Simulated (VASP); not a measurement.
**TiAl: structure and properties in VASP**

What structure does TiAl take at this level, and what are its properties? The steps: relaxing cell and atoms (r2SCAN), single point with fields (r2SCAN), band structure (r2SCAN), total and projected DOS (r2SCAN), field gradients at the nuclei (r2SCAN), volume scan with r2SCAN and fit for r2SCAN. The start is a computed cell from the Materials Project.

Program: VASP 6.6.1. Level of theory: r2SCAN; plane waves and PAW (Ti_sv, Al). Results are calculated unless marked as measured.

## (1) The structure

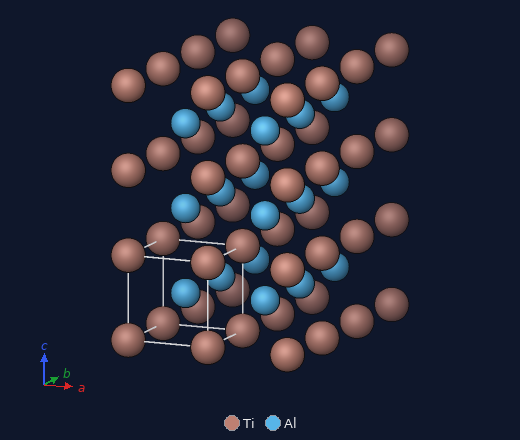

The starting structure, seen slightly off an axis (titanium pink, aluminium blue). 2×3×3 cells are drawn. Some periodic images of atoms are drawn too.

As a file:

```xyz
2
Lattice="3.1791 0.0000 0.0000 0.0000 3.1791 0.0000 0.0000 0.0000 3.1791" Properties=species:S:1:pos:R:3 pbc="T T T"
Ti    0.0000    0.0000    0.0000
Al    1.5895    1.5895    1.5895
```

## (2) Relaxing cell and atoms (r2SCAN)

Properties are meant for the cell that this level of theory prefers, so cell and atoms are relaxed first (ISIF = 3) until forces and stress are small; EDIFFG sets the threshold. r2SCAN adds the kinetic-energy density, costs more than a GGA and is run with LASPH.

Input file INCAR:

```
SYSTEM = TiAl
PREC = Accurate
ENCUT = 400
EDIFF = 1E-06
NELM = 100
ISMEAR = 1
SIGMA = 0.2
LREAL = .FALSE.
ALGO = Normal
METAGGA = R2SCAN
LASPH = .TRUE.
NBANDS = 13
LORBIT = 11
LWAVE = .FALSE.
LCHARG = .FALSE.
KPAR = 2
IBRION = 2
NSW = 60
ISIF = 3
EDIFFG = -0.01
```

Input file POSCAR:

```
TiAl
1.0
    3.1790640000      0.0000000000      0.0000000000
    0.0000000000      3.1790640000      0.0000000000
    0.0000000000      0.0000000000      3.1790640000
Ti Al
1 1
Direct
    0.0000000000      0.0000000000      0.0000000000
    0.5000000000      0.5000000000      0.5000000000
```

Input file KPOINTS:

```
Automatic mesh
0
Gamma
8 8 8
0 0 0
```

The projector-augmented-wave data sets are Ti_sv and Al (PBE family, release 64).

Launch:

```
$ mpirun -np 2 vasp_std
```

The program printed:

```text
[banner, memory and clock lines left out]
running    2 mpi-ranks, on    1 nodes
 distrk:  each k-point on    1 cores,    2 groups
 distr:  one band on    1 cores,    1 groups

 POSCAR found type information on POSCAR TiAl
 POSCAR found :  2 types and       2 ions
|                                                                             |
|               ----> ADVICE to this user running VASP <----                  |
|                                                                             |
|     You enforced a specific xc type in the INCAR file but a different       |
|     [... a line on the potential file left out ...]
|     I HOPE YOU KNOW WHAT YOU ARE DOING!                                     |
|                                                                             |

 LDA part: xc-table for (None), standard interpolation
 POSCAR, INCAR and KPOINTS ok, starting setup
 FFT: planning ... GRIDC
 FFT: planning ... GRID_SOFT
 FFT: planning ... GRID
 WAVECAR not read
 entering main loop
       N       E                     dE             d eps       ncg     rms          rms(c)
DAV:   1     0.783612610748E+02    0.78361E+02   -0.64658E+03   910   0.102E+03
DAV:   2    -0.193925730048E+02   -0.97754E+02   -0.94547E+02   955   0.290E+02
DAV:   3    -0.248155570723E+02   -0.54230E+01   -0.52539E+01  1384   0.667E+01
DAV:   4    -0.249721295002E+02   -0.15657E+00   -0.15635E+00  1050   0.104E+01
DAV:   5    -0.249767033436E+02   -0.45738E-02   -0.45731E-02  1358   0.169E+00    0.113E+01
DAV:   6    -0.202978753552E+02    0.46788E+01   -0.84911E+00  1083   0.437E+01    0.319E+00
DAV:   7    -0.202884360869E+02    0.94393E-02   -0.41551E-01  1038   0.748E+00    0.175E+00
DAV:   8    -0.202990131859E+02   -0.10577E-01   -0.32758E-02  1181   0.203E+00    0.311E-01
DAV:   9    -0.202994068125E+02   -0.39363E-03   -0.51108E-03  1140   0.785E-01    0.168E-01
DAV:  10    -0.202994903759E+02   -0.83563E-04   -0.44968E-04  1076   0.236E-01    0.246E-02
DAV:  11    -0.202994814878E+02    0.88881E-05   -0.88803E-05  1020   0.121E-01    0.174E-02
DAV:  12    -0.202994817531E+02   -0.26535E-06   -0.41302E-06  1106   0.268E-02
   1 F= -.20299482E+02 E0= -.20297801E+02  d E =-.202995E+02
 curvature:   0.00 expect dE= 0.000E+00 dE for cont linesearch  0.000E+00
 trial: gam= 0.00000 g(F)=  0.000E+00 g(S)=  0.168E-02 ort = 0.000E+00 (trialstep = 0.100E+01)
 search vector abs. value=  0.168E-02
 bond charge predicted
       N       E                     dE             d eps       ncg     rms          rms(c)
DAV:   1    -0.203244517017E+02   -0.24970E-01   -0.45961E-01   970   0.997E+00    0.135E+00
DAV:   2    -0.203008955140E+02    0.23556E-01   -0.97510E-02   980   0.451E+00    0.317E-01
DAV:   3    -0.202992364270E+02    0.16591E-02   -0.60097E-03  1063   0.778E-01    0.102E-01
DAV:   4    -0.202994534264E+02   -0.21700E-03   -0.20533E-03  1183   0.254E-01    0.614E-02
DAV:   5    -0.202996705827E+02   -0.21716E-03   -0.14032E-04  1079   0.101E-01    0.425E-02
DAV:   6    -0.202998493879E+02   -0.17881E-03   -0.45514E-04  1406   0.108E-01    0.144E-02
DAV:   7    -0.202998472930E+02    0.20949E-05   -0.14355E-05  1051   0.372E-02    0.479E-03
DAV:   8    -0.202998468059E+02    0.48715E-06   -0.19697E-06   980   0.123E-02
   2 F= -.20299847E+02 E0= -.20298179E+02  d E =-.365053E-03
 trial-energy change:   -0.000365  1 .order   -0.000362   -0.001676    0.000953
 step:   0.6375(harm=  0.6375)  dis= 0.00000  next Energy=   -20.300016 (dE=-0.534E-03)
 bond charge predicted
       N       E                     dE             d eps       ncg     rms          rms(c)
DAV:   1    -0.203033236151E+02   -0.34763E-02   -0.60875E-02   965   0.365E+00    0.495E-01
DAV:   2    -0.203002343272E+02    0.30893E-02   -0.13602E-02   980   0.167E+00    0.116E-01
DAV:   3    -0.202999887408E+02    0.24559E-03   -0.81422E-04  1047   0.298E-01    0.372E-02
DAV:   4    -0.203000128477E+02   -0.24107E-04   -0.28265E-04  1154   0.931E-02    0.226E-02
DAV:   5    -0.203000376956E+02   -0.24848E-04   -0.20425E-05  1048   0.410E-02    0.159E-02
DAV:   6    -0.203000539494E+02   -0.16254E-04   -0.61606E-05  1398   0.416E-02    0.523E-03
DAV:   7    -0.203000530063E+02    0.94307E-06   -0.19353E-06   777   0.144E-02
   3 F= -.20300053E+02 E0= -.20298381E+02  d E =-.571253E-03
 curvature:  -0.32 expect dE=-0.394E-06 dE for cont linesearch -0.394E-06
 trial: gam= 0.00000 g(F)=  0.149E-64 g(S)=  0.124E-05 ort =-0.455E-04 (trialstep = 0.928E+00)
 search vector abs. value=  0.124E-05
 reached required accuracy - stopping structural energy minimisation
```

It took 24 s on 2 MPI ranks of Intel Xeon 6975P-C (Granite Rapids), shared host; peak memory 0.25 GiB.

Lines that name or quote the potential files are left out of all logs, and their timing lines are given in words.

From OUTCAR (step 2):

```text
ion  position               nearest neighbor table
   1  0.000  0.000  0.000-   2 2.75   2 2.75   2 2.75   2 2.75   2 2.75   2 2.75   2 2.75   2 2.75

  LATTYP: Found a simple cubic cell.
 ALAT       =     3.1790640000

 Subroutine GETGRP returns: Found 48 space group operations
 (whereof 48 operations were pure point group operations)

The static configuration has the point symmetry O_h .

 Found     35 irreducible k-points:

   k-points           NKPTS =     35   k-points in BZ     NKDIM =     35   number of bands    NBANDS=     13

   dimension x,y,z NGX =    24 NGY =   24 NGZ =   24
   dimension x,y,z NGXF=    48 NGYF=   48 NGZF=   48

   ENCUT  =  400.0 eV  29.40 Ry    5.42 a.u.   5.18  5.18  5.18*2*pi/ulx,y,z

   NELECT =      15.0000    total number of electrons

 k-points in reciprocal lattice and weights: Automatic mesh
   0.00000000  0.00000000  0.00000000       0.002
   0.12500000  0.00000000  0.00000000       0.012
   0.25000000  0.00000000  0.00000000       0.012
   0.37500000  0.00000000  0.00000000       0.012
   0.50000000  0.00000000  0.00000000       0.006
   0.12500000  0.12500000  0.00000000       0.023
   0.25000000  0.12500000  0.00000000       0.047
   0.37500000  0.12500000  0.00000000       0.047
   0.50000000  0.12500000  0.00000000       0.023
[...]
0.50000000  0.50000000  0.37500000       0.012
   0.50000000  0.50000000  0.50000000       0.002

 average (electrostatic) potential at core
       1 -76.5725       2 -74.1517

 E-fermi :   8.9039

 k-point     1 :       0.0000    0.0000    0.0000
  band No.  band energies     occupation
    ...
      3     -25.5180      2.00000
      4     -25.5180      2.00000
      5      -0.9772      2.00000
      6       7.2666      2.00000
      7       7.2666      2.00000
      8      10.9663     -0.00000
      9      10.9663     -0.00000
     10      10.9663     -0.00000
     11      13.5657      0.00000
     12      13.5657      0.00000
    ...

 k-point     2 :       0.1250    0.0000    0.0000
  band No.  band energies     occupation
    ...
      3     -25.5156      2.00000
      4     -25.5156      2.00000
      5      -0.7151      2.00000
      6       7.0989      2.00000
      7       7.3865      2.00000
      8      10.5485     -0.00000
      9      10.5485     -0.00000
     10      10.9968     -0.00000
     11      12.6662     -0.00000
     12      14.1751      0.00000
    ...

 k-point     3 :       0.2500    0.0000    0.0000
  band No.  band energies     occupation
    ...
      3     -25.5098      2.00000
      4     -25.5097      2.00000
      5       0.0489      2.00000
      6       6.2671      2.00000
      7       7.7032      2.00000
      8       9.8649     -0.00000
      9       9.8649     -0.00000
     10      11.0721     -0.00000
     11      11.8125     -0.00000
     12      15.4589      0.00000
    ...

  Total        0.0041330      0.0041330      0.0041330     -0.0000000     -0.0000000     -0.0000000
  in kB        0.2075564      0.2075564      0.2075564     -0.0000000     -0.0000000     -0.0000000
  external PRESSURE =       0.2075564 kB  Pullay stress =       0.0000000 kB

  energy-cutoff  :      400.00
  volume of cell :       31.90
      direct lattice vectors                 reciprocal lattice vectors
     3.171623796 -0.000000000 -0.000000000     0.315295907 -0.000000000 -0.000000000
     0.000000000  3.171623796  0.000000000     0.000000000  0.315295907 -0.000000000
     0.000000000  0.000000000  3.171623796     0.000000000 -0.000000000  0.315295907

 POSITION                                       TOTAL-FORCE (eV/Angst)
 -----------------------------------------------------------------------------------
      0.00000      0.00000      0.00000        -0.000000      0.000000      0.000000
      1.58581      1.58581      1.58581         0.000000     -0.000000     -0.000000
 -----------------------------------------------------------------------------------
    total drift:                                0.000000      0.000000      0.000000

  FREE ENERGIE OF THE ION-ELECTRON SYSTEM (eV)
  ---------------------------------------------------
  free  energy   TOTEN  =       -20.3000530063 eV

  energy  without entropy=      -20.2950373934  energy(sigma->0) =      -20.29838114

 reached required accuracy - stopping structural energy minimisation

 total charge
# of ion       s       p       d       tot
------------------------------------------
    1        2.188   6.133   1.928  10.249
    2        0.422   0.420   0.000   0.841
--------------------------------------------------
tot          2.610   6.553   1.928  11.091

[... 3 further parts left out ...]
```

CONTCAR:

```
TiAl
   1.00000000000000
     3.1716237955843596   -0.0000000000000000   -0.0000000000000000
     0.0000000000000000    3.1716237955843596    0.0000000000000000
     0.0000000000000000    0.0000000000000000    3.1716237955843596
  Ti              Al
     1     1
Direct
     0.0000000000000000    0.0000000000000000    0.0000000000000000
     0.5000000000000000    0.5000000000000000    0.5000000000000000
```

This run has no spin polarisation. Its electron count is odd, so without a moment it is a metal by construction. The k-mesh is coarse for a metal. The PAW data sets were made with PBE, which is usual practice but a small mismatch for other functionals. The run keeps the 48 symmetry operations of its start, so it cannot find a distortion of lower symmetry.

Relaxation path:

| step | energy less that of the first step (eV) | largest force (eV/Å) | pressure (GPa) | volume (Å³) |
| --- | --- | --- | --- | --- |
| 1 | 0.0000 | 0.0000 | -0.76 | 32.13 |
| 2 | -0.0004 | 0.0000 | 0.44 | 31.78 |
| 3 | -0.0006 | 0.0000 | 0.02 | 31.90 |

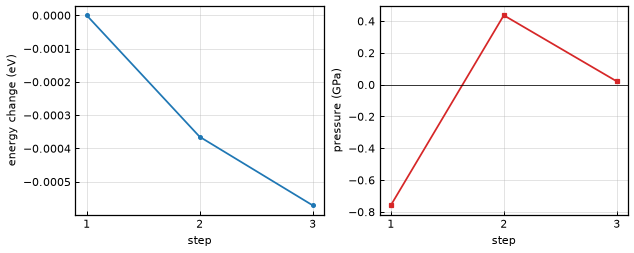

Energy and pressure along the relaxation.

| conventional cell, symmetrised | before | after | change |
| --- | --- | --- | --- |
| a (Å) | 3.179 | 3.172 | -0.2 % |
| b (Å) | 3.179 | 3.172 | -0.2 % |
| c (Å) | 3.179 | 3.172 | -0.2 % |
| volume (Å³/atom) | 16.06 | 15.95 | -0.7 % |

The relaxed structure:

```xyz
2
Lattice="3.1716 0.0000 0.0000 0.0000 3.1716 0.0000 0.0000 0.0000 3.1716" Properties=species:S:1:pos:R:3 pbc="T T T"
Ti    0.0000    0.0000    0.0000
Al    1.5858    1.5858    1.5858
```

Numbers from this step:

```
electrons                       : 15
bands                           : 13
irreducible k-points            : 35
symmetry operations             : 48
free energy (TOTEN)             : -20.30 eV
energy at zero smearing         : -20.30 eV
Fermi energy                    : 8.904 eV
pressure                        : 0.02076 GPa
metallic                        : yes
SCF cycles over all ionic steps : 27
```

It ends with forces that vanish by symmetry and a pressure of 0.02 GPa.

## (3) Single point with fields (r2SCAN)

The relaxed cell gets a fresh self-consistent run, on a basis set for its own volume, to fix the density and to check the remaining stress.

Changes to INCAR since step 2:

```diff
@@ -14,7 +14,5 @@
 LWAVE = .FALSE.
-LCHARG = .FALSE.
-KPAR = 2
-IBRION = 2
-NSW = 60
-ISIF = 3
-EDIFFG = -0.01
+LCHARG = .TRUE.
+ISIF = 2
+LELF = .TRUE.
+LVHAR = .TRUE.
```

Input file POSCAR:

```
TiAl
1.0
    3.1716237956      0.0000000000      0.0000000000
    0.0000000000      3.1716237956      0.0000000000
    0.0000000000      0.0000000000      3.1716237956
Ti Al
1 1
Direct
    0.0000000000      0.0000000000      0.0000000000
    0.5000000000      0.5000000000      0.5000000000
```

KPOINTS is that of step 2.

Launch:

```
$ mpirun -np 2 vasp_std
```

The program printed:

```text
[banner, memory and clock lines left out]
running    2 mpi-ranks, on    1 nodes
 distrk:  each k-point on    2 cores,    1 groups
 distr:  one band on    1 cores,    2 groups

 POSCAR found type information on POSCAR TiAl
 POSCAR found :  2 types and       2 ions
 [... a notice as in an earlier step ...]

 LDA part: xc-table for (None), standard interpolation
|                                                                             |
|           W    W    AA    RRRRR   N    N  II  N    N   GGGG   !!!           |
|           W    W   A  A   R    R  NN   N  II  NN   N  G    G  !!!           |
|           W    W  A    A  R    R  N N  N  II  N N  N  G       !!!           |
|           W WW W  AAAAAA  RRRRR   N  N N  II  N  N N  G  GGG   !            |
|           WW  WW  A    A  R   R   N   NN  II  N   NN  G    G                |
|           W    W  A    A  R    R  N    N  II  N    N   GGGG   !!!           |
|                                                                             |
|     The number of bands has been changed from the values supplied in        |
|     The orbitals not found in the WAVECAR file will be initialized with     |
|     random numbers, which is usually adequate. For correlated               |
|     calculations, however, you should redo the groundstate calculation.     |
|     I found NBANDS = 13. Now, NBANDS = 14.                                  |
|                                                                             |

 POSCAR, INCAR and KPOINTS ok, starting setup
 FFT: planning ... GRIDC
 FFT: planning ... GRID_SOFT
 FFT: planning ... GRID
 WAVECAR not read
 entering main loop
       N       E                     dE             d eps       ncg     rms          rms(c)
DAV:   1     0.813934084059E+02    0.81393E+02   -0.63554E+03   986   0.937E+02
DAV:   2    -0.198233546295E+02   -0.10122E+03   -0.97119E+02  1022   0.280E+02
DAV:   3    -0.248373103370E+02   -0.50140E+01   -0.49056E+01  1476   0.625E+01
DAV:   4    -0.249633924617E+02   -0.12608E+00   -0.12588E+00  1110   0.896E+00
DAV:   5    -0.249679294582E+02   -0.45370E-02   -0.45366E-02  1372   0.158E+00    0.114E+01
DAV:   6    -0.203010910155E+02    0.46668E+01   -0.68961E+00  1110   0.405E+01    0.311E+00
DAV:   7    -0.202879455261E+02    0.13145E-01   -0.28985E-01  1118   0.681E+00    0.177E+00
DAV:   8    -0.202989706061E+02   -0.11025E-01   -0.28182E-02  1214   0.180E+00    0.270E-01
DAV:   9    -0.202993649770E+02   -0.39437E-03   -0.42609E-03  1204   0.665E-01    0.161E-01
DAV:  10    -0.202994521768E+02   -0.87200E-04   -0.31388E-04  1136   0.188E-01    0.176E-02
DAV:  11    -0.202994470663E+02    0.51106E-05   -0.40556E-05  1198   0.802E-02    0.152E-02
DAV:  12    -0.202994486006E+02   -0.15343E-05   -0.33476E-06  1122   0.235E-02    0.218E-03
DAV:  13    -0.202994486586E+02   -0.57971E-07   -0.26593E-07   538   0.541E-03
   1 F= -.20299449E+02 E0= -.20297777E+02  d E =-.501532E-02
```

The job ended after 11 s (2 MPI ranks; peak memory 0.24 GiB; 17 s of CPU time).

Parts of OUTCAR (step 3):

```text
  LATTYP: Found a simple cubic cell.
 ALAT       =     3.1716237956

The static configuration has the point symmetry O_h .

 Found     35 irreducible k-points:

   k-points           NKPTS =     35   k-points in BZ     NKDIM =     35   number of bands    NBANDS=     14

   ENCUT  =  400.0 eV  29.40 Ry    5.42 a.u.   5.17  5.17  5.17*2*pi/ulx,y,z

   NELECT =      15.0000    total number of electrons

 E-fermi :   8.9040

 k-point     1 :       0.0000    0.0000    0.0000
  band No.  band energies     occupation
    ...
      3     -25.5179      2.00000
      4     -25.5179      2.00000
      5      -0.9768      2.00000
      6       7.2666      2.00000
      7       7.2666      2.00000
      8      10.9664     -0.00000
      9      10.9664     -0.00000
     10      10.9664     -0.00000
     11      13.5658      0.00000
     12      13.5658      0.00000
    ...

 k-point     2 :       0.1250    0.0000    0.0000
  band No.  band energies     occupation
    ...
      3     -25.5155      2.00000
      4     -25.5155      2.00000
      5      -0.7141      2.00000
      6       7.0990      2.00000
      7       7.3870      2.00000
      8      10.5487     -0.00000
      9      10.5487     -0.00000
     10      10.9969     -0.00000
     11      12.6665     -0.00000
     12      14.1752      0.00000
    ...

  Total        0.0003325      0.0003325      0.0003325      0.0000000     -0.0000000      0.0000000
  in kB        0.0166997      0.0166997      0.0166997      0.0000000     -0.0000000      0.0000000
  external PRESSURE =       0.0166997 kB  Pullay stress =       0.0000000 kB

  energy-cutoff  :      400.00
  volume of cell :       31.90
      direct lattice vectors                 reciprocal lattice vectors
     3.171623796  0.000000000  0.000000000     0.315295907  0.000000000  0.000000000
     0.000000000  3.171623796  0.000000000     0.000000000  0.315295907  0.000000000
     0.000000000  0.000000000  3.171623796     0.000000000  0.000000000  0.315295907

 POSITION                                       TOTAL-FORCE (eV/Angst)
 -----------------------------------------------------------------------------------
      0.00000      0.00000      0.00000         0.000000      0.000000      0.000000
      1.58581      1.58581      1.58581         0.000000      0.000000      0.000000
 -----------------------------------------------------------------------------------
    total drift:                                0.000000      0.000000      0.000000

  FREE ENERGIE OF THE ION-ELECTRON SYSTEM (eV)
  ---------------------------------------------------
  free  energy   TOTEN  =       -20.2994486586 eV

  energy  without entropy=      -20.2944333406  energy(sigma->0) =      -20.29777689

 total charge
# of ion       s       p       d       tot
------------------------------------------
    1        2.188   6.133   1.928  10.249
    2        0.422   0.420   0.000   0.842
--------------------------------------------------
tot          2.610   6.553   1.928  11.091

[... 4 parts as in an earlier step ...]

[... 5 further parts left out ...]
```

Numbers from this step:

```
SCF cycles : 13
bands      : 14
pressure   : 0.001670 GPa
```

Valence electrons inside each PAW sphere by angular momentum. Sphere charges, by row:

```
atom  s (e)  p (e)  d (e)  tot (e)
 Ti1  2.188  6.133  1.928    10.25
 Al2  0.422   0.42      0    0.842
```

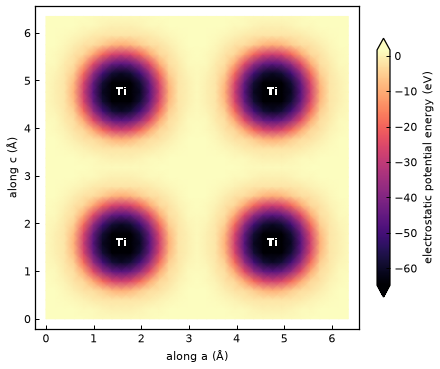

Electrostatic potential energy in the ac plane at fractional y = 0.000, with atoms of Ti within 0.2 Å of it. With pseudopotentials it is smooth inside the atoms' cores, unlike the true potential. The map starts off the cell's origin, so that atoms lie inside it.

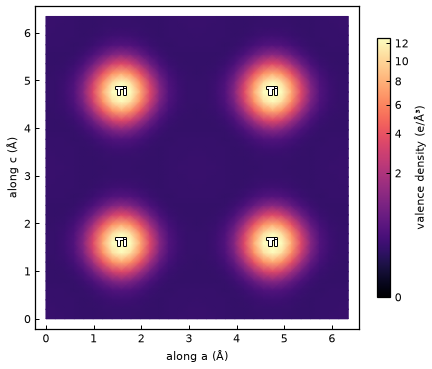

Valence density in the ac plane at fractional y = 0.000, with atoms of Ti within 0.2 Å of it. It is the smooth field of the valence electrons, not physical close to the nuclei. The map starts off the cell's origin, so that atoms lie inside it. The colour scale is stretched toward low values.

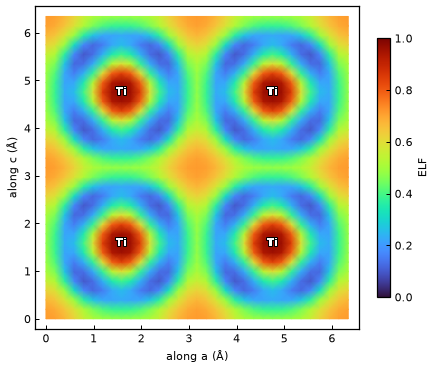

ELF in the ac plane at fractional y = 0.000, with atoms of Ti within 0.2 Å of it. It is the smooth field of the valence electrons, not physical close to the nuclei. The map starts off the cell's origin, so that atoms lie inside it.

In this run the pressure is 0.00 GPa, small enough to go on.

[end of part 1 of 4]

[Lines on the potential files, build, host, timing and source positions are cut from VASP's logs without a mark.]

[Logs are printed without paths, hosts, clocks, repeated set-up lines and the standing remarks that a program may print on its own settings, such as how far it seeks lower states.]

[Hosts, paths, dates, database ids (printed as entryN), source tags and the programs' standing remarks are cut or masked in the printed files.]

[A measured line is paired with the nearest computed mode of its activity, which favours agreement.]

[In band tables of VASP the shares of atoms and orbitals are scaled to a sum of 1 inside the atoms' spheres.]
